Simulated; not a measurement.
**CaO (Fm-3m): K_Ca, q = 0**

One charge state (0) of a substitutional impurity in CaO (Fm-3m), run in a cell of 54 host atoms with 1 Ca taken out and 1 K put in.

Program: an electronic-structure code. Level of theory: plane-wave PAW DFT, r2SCAN; relaxation and single points of a defect supercell. Results are calculated unless marked as measured.

## Step 1: The structure

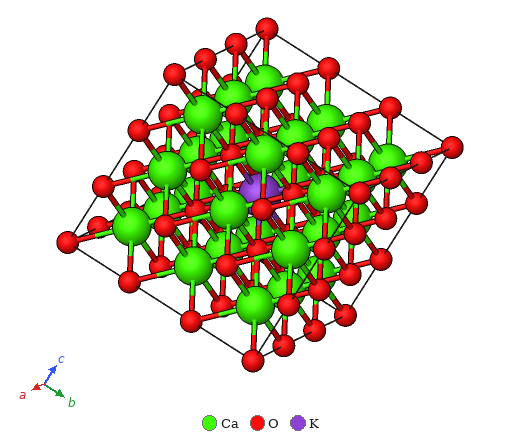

Start, viewed from a free direction; calcium green, oxygen red, potassium purple. Bonds to atoms that aren't drawn are left out. Some periodic images of atoms are drawn too.

The cell holds 54 atoms: 26 Ca, 27 O and 1 K. Its edges and angles: a = 10.173 Å, b = 10.173 Å, c = 10.173 Å, α = 60.0°, β = 60.0°, γ = 60.0°. It derives from CaO (space group Fm-3m). Nearest the centre at fractional (0.667, 0.667, 0.333): K51 at 0.00 Å, O32 at 2.40 Å, O28 at 2.40 Å, O44 at 2.40 Å, O34 at 2.40 Å, O46 at 2.40 Å, O50 at 2.40 Å, Ca45 at 3.39 Å.

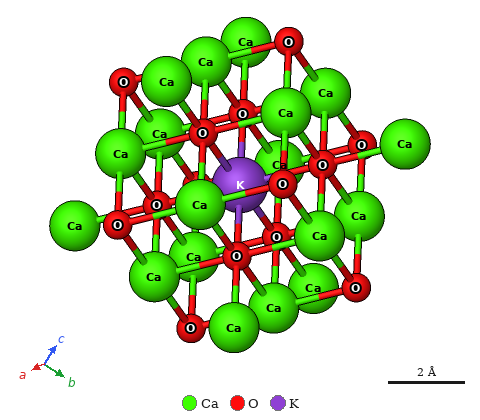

The atoms within 5 Å of the centre.

As a file:

```xyz
54
Lattice="0.0000 7.1931 7.1931 7.1931 0.0000 7.1931 7.1931 7.1931 0.0000" Properties=species:S:1:pos:R:3 pbc="T T T"
Ca    0.0000    0.0000    0.0000
O     2.3977    2.3977    2.3977
Ca    2.3977    2.3977    0.0000
O     4.7954    4.7954    2.3977
Ca    4.7954    4.7954    0.0000
O     7.1931    7.1931    2.3977
Ca    2.3977    0.0000    2.3977
O     4.7954    2.3977    4.7954
Ca    4.7954    2.3977    2.3977
O     7.1931    4.7954    4.7954
Ca    7.1931    4.7954    2.3977
O     9.5908    7.1931    4.7954
Ca    4.7954    0.0000    4.7954
O     7.1931    2.3977    7.1931
Ca    7.1931    2.3977    4.7954
O     9.5908    4.7954    7.1931
Ca    9.5908    4.7954    4.7954
O    11.9885    7.1931    7.1931
Ca    0.0000    2.3977    2.3977
O     2.3977    4.7954    4.7954
Ca    2.3977    4.7954    2.3977
O     4.7954    7.1931    4.7954
Ca    4.7954    7.1931    2.3977
O     7.1931    9.5908    4.7954
Ca    2.3977    2.3977    4.7954
O     4.7954    4.7954    7.1931
Ca    4.7954    4.7954    4.7954
O     7.1931    7.1931    7.1931
Ca    7.1931    7.1931    4.7954
O     9.5908    9.5908    7.1931
Ca    4.7954    2.3977    7.1931
O     7.1931    4.7954    9.5908
Ca    7.1931    4.7954    7.1931
O     9.5908    7.1931    9.5908
Ca    9.5908    7.1931    7.1931
O    11.9885    9.5908    9.5908
Ca    0.0000    4.7954    4.7954
O     2.3977    7.1931    7.1931
Ca    2.3977    7.1931    4.7954
O     4.7954    9.5908    7.1931
Ca    4.7954    9.5908    4.7954
O     7.1931   11.9885    7.1931
Ca    2.3977    4.7954    7.1931
O     4.7954    7.1931    9.5908
Ca    4.7954    7.1931    7.1931
O     7.1931    9.5908    9.5908
Ca    7.1931    9.5908    7.1931
O     9.5908   11.9885    9.5908
Ca    4.7954    4.7954    9.5908
O     7.1931    7.1931   11.9885
K     7.1931    7.1931    9.5908
O     9.5908    9.5908   11.9885
Ca    9.5908    9.5908    9.5908
O    11.9885   11.9885   11.9885
```

Known beforehand: the electronic dielectric constant, 3.85, and the static one, 16.67, computed on the host (DFPT, PBEsol, on the r2SCAN cell), and a cell off the functional's own equilibrium shifts the ionic part.

The cell's shortest repeat is 10.2 Å.

The run is spin-polarised, with the moment locked to 1 μB.

## Step 2: Relaxation, r2SCAN

Each atom starts 0.05 Å or so off its site in a random direction: a symmetric start keeps its symmetry, and would miss off-centre moves and Jahn–Teller distortions. Forces are taken at one point at (¼, ¼, ¼). The electron count is odd, so at least one spin is unpaired; this run locks the moment at 1 μB.

Input file q0_M1.relax/input.yaml:

```yaml
crystal:
  lattice:
    - [0.0, 2.39769239, 2.39769239]
    - [2.39769239, 0.0, 2.39769239]
    - [2.39769239, 2.39769239, 0.0]
  atoms:
    - { symbol: Ca, position: [0.0, 0.0, 0.0] }
    - { symbol: O, position: [0.5, 0.5, 0.5] }
  supercell: [3, 3, 3]
  defects: [{ substitution: { at: 50, symbol: K } }]
basis:
  ecutwfc: 500
  xc_grid: 2
hamiltonian:
  xc: r2scan
  pseudopotentials: { kind: paw, paw: { folder: soft_1 } }
kpoints:
  mp_grid: { grid: [1, 1, 1], shift: [0.25, 0.25, 0.25] }
magnetization:
  spin_polarized: true
  initial_magnetization: 1
  spin_locking: { lock_magnetization: hard }
scf:
  occupations: { method: fixed }
  max_iter: 60
output:
  forces: true
  charged_corrections: { epsilon: 3.85, static_epsilon: 16.67 }
relax:
  f_tol: 0.02
  max_steps: 80
  random_displacement: { amplitude: 0.05, seed: 4442 }
checkpoint:
  write: "../q0_M1.relax.run"
  compress: false
  write_wavefunctions: true
  write_every: 100000
```

Started as:

```bash
$ dft run input.yaml --threads 4 --pin off --max-ram 15073MiB --backend cpu --events-out ev --progress --plain --runs-dir out
```

Numbers of over 12 decimals in the logs are rounded to 6 here.

The log of the run:

```text
[... repeated set-up lines and file paths are left out, and long positions are rounded to six places ...]
Warning: This run holds its total moment fixed (magnetization.spin_locking.lock_magnetization: hard) and mixes its density by anderson or broyden (scf.mixing.algorithm, typed or taken by auto). [...]
Engine: dft, aarch64-unknown-linux-gnu
Pseudopotentials: kind: paw
Pseudopotential: Ca, paw, valence charge 10, recommended cutoff 500 eV (meta_gga), soft_1/Ca.paw
Pseudopotential: O, paw, valence charge 6, recommended cutoff 500 eV (meta_gga), soft_1/O.paw
Pseudopotential: K, paw, valence charge 9, recommended cutoff 500 eV (meta_gga), soft_1/K.paw
Functional definition: r2SCAN
  parameter k0 = 0.174
  parameter k1 = 0.065
  parameter a1 = 4.9479
  exchange = r2scan_x(k0 = k0, k1 = k1, a1 = a1)
  correlation = r2scan_c
Crystal: 54 atoms, lattice volume = 744.345 Å³
Basis set: ecut = 500 eV, 18883 PW (Γ), exchange–correlation on 150×150×150 points (8 copies of the dense FFT grid, shifted against one another)
Bands: 270, of which v1, the nominal top of the filled ones, is band 216 counted from 1 (215 counted from 0)
Symmetry: 1 space group operations
k-points: 1
Non-local potential: Ca, projectors of the file, l = 0: 3, l = 1: 2, l = 2: 2
Non-local potential: O, projectors of the file, l = 0: 2, l = 1: 2, l = 2: 1
Non-local potential: K, projectors of the file, l = 0: 3, l = 1: 2, l = 2: 2
PAW form: soft (Blöchl's): semilocal exchange-correlation on the pseudo side does not see the compensation charge
PAW frozen core: Ca, regenerated for the run's functional (the file was generated under x = pbe(κ = 0.804, μ = 0.219515), c = pbe(β = 0.066725))
PAW frozen core: O, regenerated for the run's functional (the file was generated under x = pbe(κ = 0.804, μ = 0.219515), c = pbe(β = 0.066725))
PAW frozen core: K, regenerated for the run's functional (the file was generated under x = pbe(κ = 0.804, μ = 0.219515), c = pbe(β = 0.066725))
PAW one-centre angular grid: Ca, 302 points (default); XC on 160 Gauss nodes
PAW one-centre angular grid: O, 302 points (default); XC on 160 Gauss nodes
PAW one-centre angular grid: K, 302 points (default); XC on 160 Gauss nodes
Initial density: superposition of atomic densities (chi_scale 0.1, normalization cell, long waves kept (reshape's long-wave potential 0.03 eV rms))
Starting moments: Σ|m| = 1 μB on 54 of 54 sites
Initial wavefunctions: pseudopotential atomic-orbital guess
Functional: x = r2scan, c = r2scan; τ floored in thin density (d = 2e-4 eV/Å³)
SCF iter   1: F=—  HF=-64358.195981 eV  |F-HF|=—  |Δ(HF+E_count)|=         —  Δρ=4.49e-2 (↑4.24e-2 ↓4.49e-2)  dr2=4.89e1  dr2_τ=3.04e-1  dr2_m=3.92e-2  M=1.000 μB ∫|m|=1.052 μB  β_m=1.20  ethr=3.10e-3  ⟨swp⟩=5.0  Hψ=1650  notcnv=0  defer=108
preconditioner: auto → Resta (q_TF=auto, 2.491 Å⁻¹)  ε∞=3.1  [insulator: Δε(μ)=0.009 eV  Ē_g=18.303 eV  n_scr=180 (ndim 8)  ℏωp=26.4 eV  f_vac=0.000  ε∞_Penn≈3.1]
spin=Collinear: Resta preconditioning applied to the charge; magnetization (m = ρ↑ − ρ↓) channel mixes plain (no charge-response kernel on spin).
SCF iter   2: F=—  HF=-64353.063395 eV  |F-HF|=—  |Δ(HF+E_count)|=    5.13e0  Δρ=1.94e-2 (↑1.88e-2 ↓1.94e-2)  dr2=1.08e1  dr2_τ=2.15e-1  dr2_m=4.88e-2  M=1.000 μB ∫|m|=1.208 μB  β_m=1.20  ethr=3.10e-3  ⟨swp⟩=5.0  Hψ=764  notcnv=0  defer=106  κ⁻¹=1.0e0(r=1)
SCF iter   3: F=—  HF=-64352.822017 eV  |F-HF|=—  |Δ(HF+E_count)|=   2.41e-1  Δρ=1.25e-2 (↑1.19e-2 ↓1.25e-2)  dr2=4.72e0  dr2_τ=5.18e-2  dr2_m=3.02e-2  M=1.000 μB ∫|m|=1.205 μB  β_m=1.20  ethr=2.51e-3  ⟨swp⟩=4.0  Hψ=1061  notcnv=0  defer=107  κ⁻¹=5.4e-2(r=2)
SCF iter   4: F=—  HF=-64353.792536 eV  |F-HF|=—  |Δ(HF+E_count)|=   9.71e-1  Δρ=1.04e-2 (↑6.47e-3 ↓1.04e-2)  dr2=1.70e0  dr2_τ=2.84e-2  dr2_m=1.35e-1  M=1.000 μB ∫|m|=1.241 μB  β_m=1.20  ethr=1.10e-3  ⟨swp⟩=3.5  Hψ=848  notcnv=0  defer=103  κ⁻¹=3.2e-2(r=3)
SCF iter   5: F=—  HF=-64353.999932 eV  |F-HF|=—  |Δ(HF+E_count)|=   2.07e-1  Δρ=1.23e-2 (↑4.80e-3 ↓1.23e-2)  dr2=1.55e0  dr2_τ=3.65e-2  dr2_m=2.70e-1  M=1.000 μB ∫|m|=1.251 μB  β_m=1.20  ethr=3.95e-4  ⟨swp⟩=3.0  Hψ=563  notcnv=0  defer=104  κ⁻¹=2.9e-2(r=4)
SCF iter   6: F=—  HF=-64354.118168 eV  |F-HF|=—  |Δ(HF+E_count)|=   1.18e-1  Δρ=6.13e-3 (↑3.28e-3 ↓6.13e-3)  dr2=5.23e-1  dr2_τ=7.72e-3  dr2_m=3.93e-2  M=1.000 μB ∫|m|=1.219 μB  β_m=1.20  ethr=3.60e-4  ⟨swp⟩=2.0  Hψ=558  notcnv=0  defer=103  κ⁻¹=3.7e-3(r=5)
SCF iter   7: F=—  HF=-64354.202021 eV  |F-HF|=—  |Δ(HF+E_count)|=   8.39e-2  Δρ=1.28e-2 (↑2.40e-3 ↓1.28e-2)  dr2=1.53e0  dr2_τ=3.19e-2  dr2_m=2.95e-1  M=1.000 μB ∫|m|=1.280 μB  β_m=1.20  ethr=1.21e-4  ⟨swp⟩=4.0  Hψ=662  notcnv=0  defer=107  κ⁻¹=3.3e-3(r=6)
SCF iter   8: F=—  HF=-64354.189308 eV  |F-HF|=—  |Δ(HF+E_count)|=   1.27e-2  Δρ=7.83e-3 (↑1.76e-3 ↓7.83e-3)  dr2=6.18e-1  dr2_τ=1.08e-2  dr2_m=1.02e-1  M=1.000 μB ∫|m|=1.233 μB  β_m=1.20  ethr=1.21e-4  ⟨swp⟩=2.0  Hψ=626  notcnv=0  defer=104  κ⁻¹=9.1e-4(r=7)
SCF iter   9: F=—  HF=-64354.193765 eV  |F-HF|=—  |Δ(HF+E_count)|=   4.46e-3  Δρ=6.14e-3 (↑1.40e-3 ↓6.14e-3)  dr2=3.74e-1  dr2_τ=6.68e-3  dr2_m=6.20e-2  M=1.000 μB ∫|m|=1.225 μB  β_m=1.20  ethr=1.21e-4  ⟨swp⟩=2.0  Hψ=468  notcnv=0  defer=103  κ⁻¹=7.7e-4(r=8)
SCF iter  10: F=—  HF=-64354.193563 eV  |F-HF|=—  |Δ(HF+E_count)|=   2.03e-4  Δρ=1.61e-3 (↑8.81e-4 ↓1.61e-3)  dr2=2.59e-2  dr2_τ=5.43e-4  dr2_m=3.66e-3  M=1.000 μB ∫|m|=1.214 μB  β_m=1.20  ethr=8.67e-5  ⟨swp⟩=2.0  Hψ=625  notcnv=0  defer=105  κ⁻¹=1.7e-3(r=8)
SCF iter  11: F=—  HF=-64354.197813 eV  |F-HF|=—  |Δ(HF+E_count)|=   4.25e-3  Δρ=2.20e-3 (↑5.43e-4 ↓2.20e-3)  dr2=4.29e-2  dr2_τ=7.85e-4  dr2_m=8.34e-3  M=1.000 μB ∫|m|=1.219 μB  β_m=1.20  ethr=6.01e-6  ⟨swp⟩=3.5  Hψ=604  notcnv=0  defer=106  κ⁻¹=4.2e-4(r=8)
SCF iter  12: F=—  HF=-64354.200009 eV  |F-HF|=—  |Δ(HF+E_count)|=   2.20e-3  Δρ=2.58e-3 (↑3.54e-4 ↓2.58e-3)  dr2=6.53e-2  dr2_τ=1.10e-3  dr2_m=1.11e-2  M=1.000 μB ∫|m|=1.219 μB  β_m=1.20  ethr=6.01e-6  ⟨swp⟩=2.0  Hψ=617  notcnv=0  defer=104  κ⁻¹=2.5e-4(r=8)
SCF iter  13: F=—  HF=-64354.199775 eV  |F-HF|=—  |Δ(HF+E_count)|=   2.34e-4  Δρ=5.66e-4 (↑1.72e-4 ↓5.66e-4)  dr2=2.84e-3  dr2_τ=5.02e-5  dr2_m=4.53e-4  M=1.000 μB ∫|m|=1.214 μB  β_m=1.20  ethr=6.01e-6  ⟨swp⟩=2.0  Hψ=447  notcnv=0  defer=105  κ⁻¹=5.5e-5(r=8)
SCF iter  14: F=—  HF=-64354.201367 eV  |F-HF|=—  |Δ(HF+E_count)|=   1.59e-3  Δρ=3.00e-4 (↑1.60e-4 ↓3.00e-4)  dr2=8.64e-4  dr2_τ=1.39e-5  dr2_m=9.03e-5  M=1.000 μB ∫|m|=1.215 μB  β_m=1.20  ethr=6.60e-7  ⟨swp⟩=1.5  Hψ=492  notcnv=0  defer=102  κ⁻¹=1.0e-5(r=8)
[...]
SCF iter   6: F=—  HF=-64355.391397 eV  |F-HF|=—  |Δ(HF+E_count)|=   4.30e-5  Δρ=1.01e-4 (↑6.99e-5 ↓1.01e-4)  dr2=9.82e-5  dr2_τ=5.87e-7  dr2_m=2.69e-6  M=1.000 μB ∫|m|=1.247 μB  β_m=1.20  ethr=9.47e-8  ⟨swp⟩=2.0  Hψ=709  notcnv=0  defer=99  κ⁻¹=5.4e-4(r=5)
SCF iter   7: F=—  HF=-64355.392905 eV  |F-HF|=—  |Δ(HF+E_count)|=   1.51e-3  Δρ=5.62e-5 (↑3.23e-5 ↓5.62e-5)  dr2=2.77e-5  dr2_τ=5.39e-7  dr2_m=3.24e-6  M=1.000 μB ∫|m|=1.247 μB  β_m=1.20  ethr=2.28e-8  ⟨swp⟩=2.5  Hψ=820  notcnv=0  defer=99  κ⁻¹=3.6e-4(r=6)
SCF iter   8: F=—  HF=-64355.392914 eV  |F-HF|=—  |Δ(HF+E_count)|=   9.11e-6  Δρ=2.68e-5 (↑2.05e-5 ↓2.68e-5)  dr2=8.22e-6  dr2_τ=9.71e-8  dr2_m=2.80e-7  M=1.000 μB ∫|m|=1.247 μB  β_m=1.20  ethr=6.44e-9  ⟨swp⟩=2.0  Hψ=819  notcnv=0  defer=99  κ⁻¹=2.6e-4(r=7)
SCF iter   9: F=—  HF=-64355.392918 eV  |F-HF|=—  |Δ(HF+E_count)|=   3.43e-6  Δρ=2.55e-5 (↑1.12e-5 ↓2.55e-5)  dr2=6.22e-6  dr2_τ=9.25e-8  dr2_m=8.39e-7  M=1.000 μB ∫|m|=1.247 μB  β_m=1.20  ethr=1.91e-9  ⟨swp⟩=2.0  Hψ=711  notcnv=0  defer=99  κ⁻¹=6.8e-5(r=8)
SCF iter  10: F=—  HF=-64355.392919 eV  |F-HF|=—  |Δ(HF+E_count)|=   1.37e-6  Δρ=1.48e-5 (↑5.15e-6 ↓1.48e-5)  dr2=1.97e-6  dr2_τ=2.40e-8  dr2_m=2.54e-7  M=1.000 μB ∫|m|=1.247 μB  β_m=1.20  ethr=1.44e-9  ⟨swp⟩=2.5  Hψ=824  notcnv=0  defer=99  κ⁻¹=1.3e-4(r=8)
SCF iter  11: F=—  HF=-64355.392919 eV  |F-HF|=—  |Δ(HF+E_count)|=   5.74e-8  Δρ=6.76e-6 (↑3.61e-6 ↓6.76e-6)  dr2=4.56e-7  dr2_τ=5.83e-9  dr2_m=3.96e-8  M=1.000 μB ∫|m|=1.247 μB  β_m=1.20  ethr=4.57e-10  ⟨swp⟩=2.5  Hψ=824  notcnv=0  defer=99  κ⁻¹=1.7e-4(r=8)
SCF iter  12: F=—  HF=-64355.392919 eV  |F-HF|=—  |Δ(HF+E_count)|=   1.01e-7  Δρ=2.25e-6 (↑2.05e-6 ↓2.25e-6)  dr2=7.19e-8  dr2_τ=1.43e-9  dr2_m=7.78e-9  M=1.000 μB ∫|m|=1.247 μB  β_m=1.20  ethr=2.32e-11  ⟨swp⟩=2.0  Hψ=1562  notcnv=0  κ⁻¹=1.4e-4(r=8)
SCF iter  13: F=—  HF=-64355.392919 eV  |F-HF|=—  |Δ(HF+E_count)|=   7.70e-8  Δρ=1.38e-6 (↑8.54e-7 ↓1.38e-6)  dr2=1.53e-8  dr2_τ=4.18e-10  dr2_m=2.79e-9  M=1.000 μB ∫|m|=1.247 μB  β_m=1.20  ethr=1.67e-11  ⟨swp⟩=4.0  Hψ=1295  notcnv=0  κ⁻¹=3.9e-5(r=8)
SCF iter  14: F=—  HF=-64355.392919 eV  |F-HF|=—  |Δ(HF+E_count)|=   1.35e-8  Δρ=8.64e-7 (↑5.66e-7 ↓8.64e-7)  dr2=6.59e-9  dr2_τ=1.57e-10  dr2_m=6.72e-10  M=1.000 μB ∫|m|=1.247 μB  β_m=1.20  ethr=3.55e-12  ⟨swp⟩=3.0  Hψ=1172  notcnv=0  κ⁻¹=5.3e-5(r=8)
SCF iter  15: F=-64355.392919 eV  HF=-64355.392919 eV  |F-HF|=7.42e-10  |Δ(HF+E_count)|=   4.76e-9  Δρ=3.79e-7 (↑3.71e-7 ↓3.79e-7)  dr2=1.75e-9  dr2_τ=3.97e-11  dr2_m=1.34e-11  M=1.000 μB ∫|m|=1.247 μB  ethr=1.53e-12  ⟨swp⟩=3.0  Hψ=1169  notcnv=0
SCF 10 converged in 15 iterations: F = -64355.392919 eV  dr2 = 1.75e-9
relax step  10: F+E_penalty+E_count = -64355.39291918 eV  Δ(F+E_penalty+E_count) = +1.075e-4 eV  max|allowed force component| = 1.230e-2 eV/Å  Δτ_max = 0.0025 Å  (15 SCF iters, accepted)
NSCF: frozen V_eff on 1 k-points
the band table was solved once a step of the walk had ended and its energy, with any forces and stress, was formed, with the checks that follow a solve (2452 applications of the Hamiltonian). They found nothing against the state; [...]
iter 1 solved again at ethr=1.00e-12 eV; its pass at ethr=3.10e-3 eV (dr2=1.78e-9 eV) is discarded
SCF iter   1: F=—  HF=-64355.392919 eV  |F-HF|=—  |Δ(HF+E_count)|=         —  Δρ=3.79e-7 (↑3.70e-7 ↓3.79e-7)  dr2=1.75e-9  dr2_τ=3.97e-11  dr2_m=1.34e-11  M=1.000 μB ∫|m|=1.247 μB  β_m=1.20  ethr=1.00e-12  ⟨swp⟩=2.0  Hψ=1920  notcnv=0
SCF iter   2: F=-64355.392919 eV  HF=-64355.392919 eV  |F-HF|=4.22e-10  |Δ(HF+E_count)|=  3.42e-10  Δρ=2.77e-7 (↑2.74e-7 ↓2.77e-7)  dr2=1.02e-9  dr2_τ=2.07e-11  dr2_m=1.33e-12  M=1.000 μB ∫|m|=1.247 μB  ethr=1.00e-12  ⟨swp⟩=1.5  Hψ=570  notcnv=0
SCF 11 converged in 2 iterations: F = -64355.392919 eV  dr2 = 1.02e-9
NSCF: frozen V_eff on 1 k-points
the band table was solved once a step of the walk had ended and its energy, with any forces and stress, was formed, with the checks that follow a solve (1726 applications of the Hamiltonian). They found nothing against the state; [...]
SCF converged after 2 iterations
Stability not checked: this state was not tested for a lower state beside it, because the mixer in use, unlike msr1, does not test its closes by its own steps (another_mixer; see scf.mixing.algorithm and scf.lower_state_search)
Magnetization: 1.0000 μB (216.0000 up, 215.0000 down)
Absolute magnetization: 1.2490 μB (∫|ρ↑−ρ↓|, with the PAW one-centre terms)
Spin contamination: 0.0021 ħ² per cell (⟨S²⟩ above its minimum at these occupations)
Per-site moments (μB) at R_I (Å): [(-0.000954347, 0.930218), (0.037697, 0.988301), (-0.00100718, 0.988130), [... 51 left out ...]
Free energy (F): -64355.392919 eV
Harris-Foulkes:  -64355.392919 eV  (|F-HF|=4.22e-10)
Internal energy: -64355.392919 eV  (E = F + TS)
E sigma→0 (E₀):  -64355.392919 eV
Fermi energy:    7.340323 (↑ 7.293739, ↓ 7.340323) eV
--- Per-component energies (eV) ---
  E_band       = -3004.215017
  E_kinetic    = 11527.475829
  E_local      = -23861.519603  (includes V_loc(G=0)·N_el)
  E_nonlocal   = 3740.276787
  E_hartree    = 7934.031025
  E_xc         = -5412.026155
  E_vxc        = -7703.258263  (∫ρ·V_xc dr)
  E_paw        = -27883.751534  (= ΣΔE_a)
  E_vpaw       = -3048.187881  (= ΣTr[D̂ρ^β])
  E_aug_tail   = 0.007255  (compensation charges beyond the density's cutoff)
  E_vtau       = 472.928797  (kinetic-family band-sum trace: ∫τ·v_τ [+ j·A + Jᵃ·Aᵃ] dr)
  E_ewald      = -30393.090625
  E_core_change = -6.795900  (= ΣΔE_core)
  E_smearing   = -0.000000  (= −TS)
  E_closure    = -0.000000  (closes the sum)
  Σ components = -64355.392919   (vs F -64355.392919, Δ=0.00e0)
--- Forces (eV/Å), atoms counted from 1 ---
  atom   1  Ca    -0.00109051     0.00573224    -0.00040876
  atom   2  O     -0.00227099     0.00345164    -0.00220259
  [... 25 atoms left out ...]
  atom  28  O     -0.00415873     0.00207284    -0.00373426
  [... 3 atoms left out ...]
  atom  32  O      0.00165070     0.00237093    -0.00049584
  [... 1 atom left out ...]
  atom  34  O     -0.00110448    -0.00341919    -0.00118817
  atom  35  Ca     0.00152498     0.00644692     0.00488514
  [... 8 atoms left out ...]
  atom  44  O      0.00601101    -0.00038368     0.00136329
  atom  45  Ca    -0.00287788    -0.00098183     0.00253723
  atom  46  O      0.00034255    -0.00470456    -0.00568730
  [... 2 atoms left out ...]
  atom  49  Ca    -0.00652231     0.01354376    -0.00186003
  atom  50  O     -0.00226084    -0.00225522     0.00150181
  atom  51  K     -0.00080586     0.00159718    -0.00063435
  [... 3 atoms left out ...]
  max |Σ_I F_I| component: 6.70e-2 eV/Å
--- Band table (eV) ---
  k-point 0 ↑: bands = ["-31.6651", "-31.6374", "-31.6146", "-31.6115", [... 262 left out ...] "15.8642", "15.8645", "15.8908", "15.8934"]
  k-point 0 ↓: bands = ["-31.6669", "-31.6390", "-31.6164", "-31.6132", [... 262 left out ...] "15.8707", "15.8723", "15.8969", "15.9010"]
--- Relaxed structure (10 steps of the walk, 10 accepted, 0 SCFs on fresh bases) ---
  F+E_penalty+E_count = -64355.39291918 eV   max|allowed force component| = 1.230e-2 eV/Å
  atoms:
    - { symbol: Ca, position: [0.001128, 0.000619, -0.000460] }
    - { symbol: O, position: [0.166904, 0.166365, 0.167478] }
    [... 25 atoms left out ...]
    - { symbol: O, position: [0.489371, 0.488873, 0.511257] }
    [... 3 atoms left out ...]
    - { symbol: O, position: [0.489397, 0.843659, 0.156086] }
    [... 1 atom left out ...]
    - { symbol: O, position: [0.489549, 0.843528, 0.511274] }
    - { symbol: Ca, position: [0.334395, 0.665934, 0.666213] }
    [... 8 atoms left out ...]
    - { symbol: O, position: [0.844762, 0.488535, 0.156133] }
    - { symbol: Ca, position: [0.666879, 0.333418, 0.334028] }
    - { symbol: O, position: [0.844945, 0.488591, 0.511087] }
    [... 2 atoms left out ...]
    - { symbol: Ca, position: [0.666561, 0.666686, 0.000986] }
    - { symbol: O, position: [0.844798, 0.843443, 0.156238] }
    - { symbol: K, position: [0.667107, 0.666146, 0.333628] }
    [... 3 atoms left out ...]
```

The job ended after 7 min (4 threads of Arm Neoverse V2, shared host; peak memory 3.2 GiB; 28 min of CPU time).

(Part 1 of 2 ends here.)

[Logs are printed without paths, hosts, clocks, repeated set-up lines and the standing remarks that a program may print on its own settings, such as how far it seeks lower states.]

[Hosts, paths, dates, database ids (printed as entryN), source tags and the programs' standing remarks are cut or masked in the printed files.]

[A defect's name tells the site on which it was built; relaxed atoms can leave that site.]

[For some hosts the program warned that the k-mesh of the response run may be too coarse for force constants and the static dielectric constant; such warnings are not shown here.]
